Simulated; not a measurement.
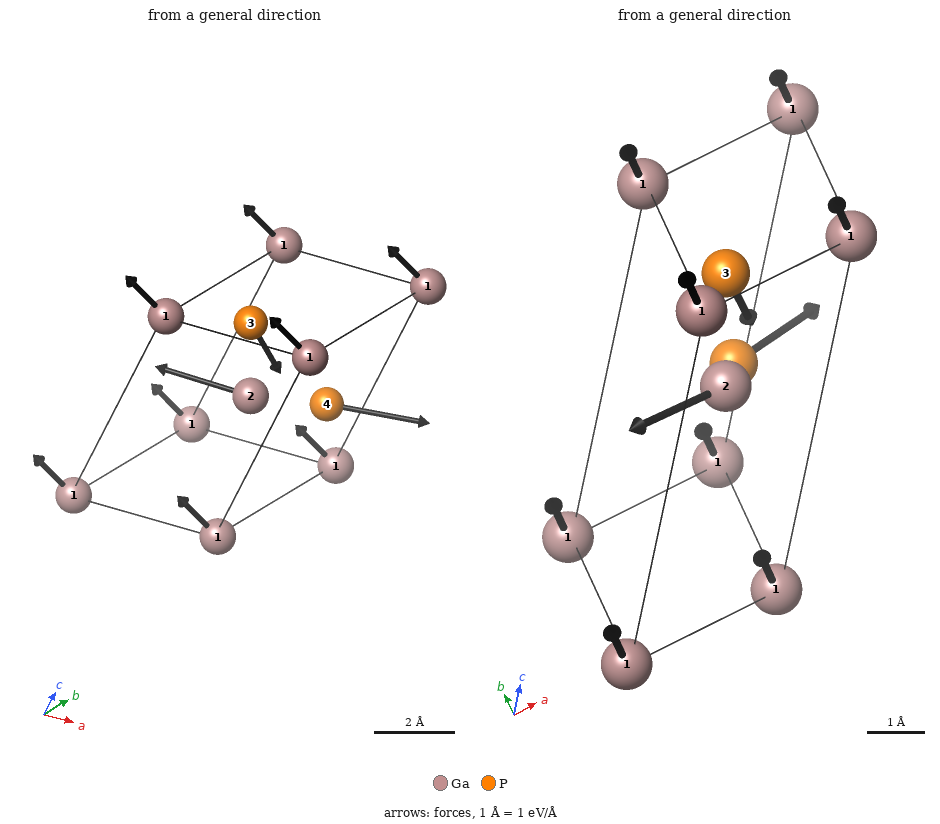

An orthographic spheres-only view of the structure, from two general directions. The simulation cell is drawn as a box. The arrows are the computed forces on the atoms.

System: GaP. Run with DFT PBEsol, scalar-relativistic, plane waves, PAW and these settings: a 420 eV plane-wave basis, 6×6×6 k-mesh, Gaussian smearing of 0.05 eV, no spin polarisation.

Q: Could this be the end point of a relaxation?

A: No. The atoms still feel forces of up to about 2.2 eV/Å, far above a usual threshold of 0.01 to 0.03 eV/Å.

Q: How big are the forces on each element on average?

A: Mean magnitudes: about Ga 1.7 eV/Å, P 1.8 eV/Å.

The structure was taken from a structure as deposited in the Crystallography Open Database. The cell was then strained or its atoms displaced on purpose. A calculation with the program used it as input.

Cost: the PBEsol single point behind this (4 atoms in its input) took 27 s (wall time) on one thread of Arm Neoverse V1, with a peak memory of 0.41 GiB. The host was shared, so the time is rough. The program was a development build.
